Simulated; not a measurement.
# How λ of Zn changes with the meshes

Zinc (Zn, space group P6₃/mmc, No. 194), a = 2.620 Å and c = 5.206 Å. Computed with PBE. λ is the coupling constant of electrons and phonons, and the mesh of the coupling is the one on which the scattering of electrons was summed.

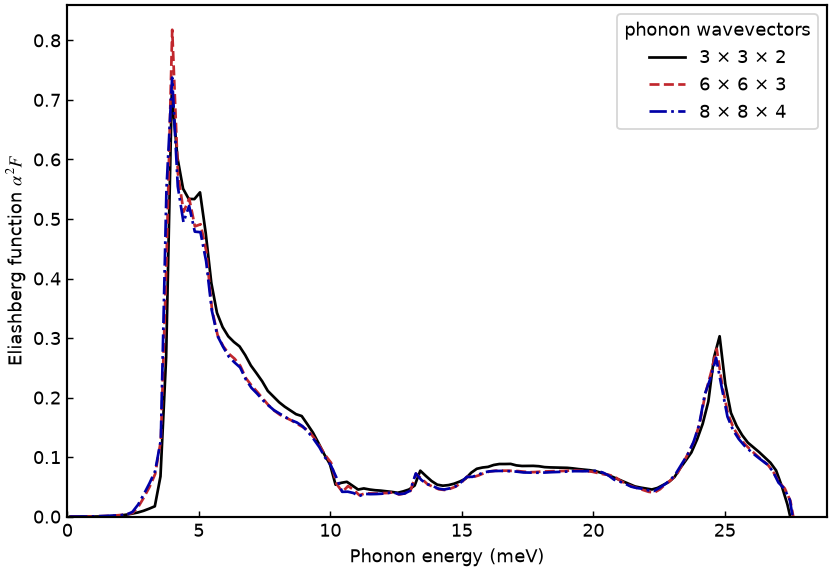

| phonon wavevectors | k-points | mesh of the coupling | λ | mean resistivity at 300 K (μΩ cm) |
| --- | --- | --- | --- | --- |
| 3 × 3 × 2 | 12 × 12 × 6 | 24 × 24 × 8 | 0.871 | 12.5 |
| 6 × 6 × 3 | 24 × 24 × 9 | 36 × 36 × 16 | 0.868 | 12.2 |
| 8 × 8 × 4 | 24 × 24 × 12 | 48 × 48 × 20 | 0.864 | 12.0 |

From the coarsest to the finest set of meshes λ goes from 0.871 to 0.864; the last step changes it by 0.5 %. The meshes of electrons and phonons grow together, so the change belongs to both. Halving the mesh of the coupling within the last run changes λ by 2 %, so it is settled no better than that. How far the last value still is from that of endlessly fine meshes can't be read off these runs.

Wall times of the underlying runs (DFPT phonons and electron-phonon coupling, PBE, Zn, 2 atoms, cutoff 420 eV), all on 1 × NVIDIA GB200 (shared by up to 2 runs) with 16 threads of Arm Neoverse V2, shared host:

| k-mesh | q-mesh | dense mesh | wall time |
| --- | --- | --- | --- |
| 12×12×6 | 3×3×2 | 24×24×8 | 38 s |
| 24×24×9 | 6×6×3 | 36×36×16 | 2.1 min |
| 24×24×12 | 8×8×4 | 48×48×20 | 6.7 min |
